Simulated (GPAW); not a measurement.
# The Y L₃ absorption edge of YSe

YSe, cubic, space group Fm3̄m (No. 225), with a = 5.703 Å. The absorbing Y atom has six Se at 2.85 Å as nearest neighbours. The Y L₃ edge was computed with LDA in GPAW, from dipole transitions into the empty bands. One of the 8 atoms of the repeated cell carries a core hole, and the excited electron sits in the lowest empty state. Each line is drawn as a Gaussian of 1.5 eV full width that widens to 3.5 eV at 25 eV.

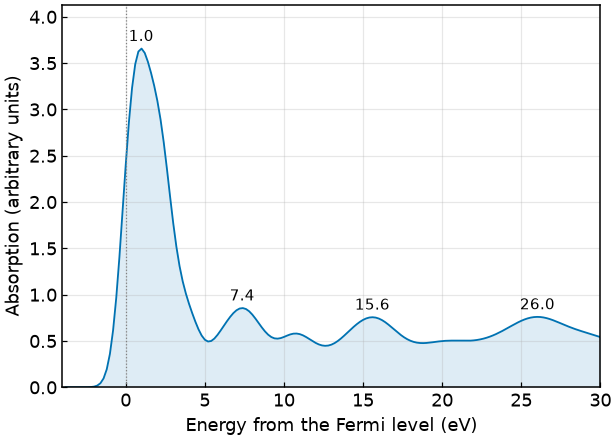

## Questions

1. Which states does this edge probe?
2. Where does the second highest maximum lie, and how high is it beside the highest?
3. At what energy does the absorption peak in the range shown?

## Answers

1. An L₃ edge shows transitions from the 2p level into empty d and, weakly, s states on the absorbing atom.
2. At 7.4 eV, with 23 % of the height.
3. 1.0 eV above the Fermi level.

Only the L₃ part is shown: the L₂ edge isn't added. The holes repeat every 5.7 Å, close enough that they may still act on each other.

Run times and hardware (GPAW, LDA, YSe, cutoff 430 eV), all on 4 MPI ranks of Intel Xeon 6975P-C (Granite Rapids), shared host:

| run | atoms | k-mesh | spectrum's k-mesh | empty bands | core hole | wall time |
| --- | --- | --- | --- | --- | --- | --- |
| SCF | 2 | 8×8×8 | – | – | – | 8.8 s |
| core-level spectrum | 8 | 5×5×5 | 5×5×5 | 133 | XCH | 30 s |
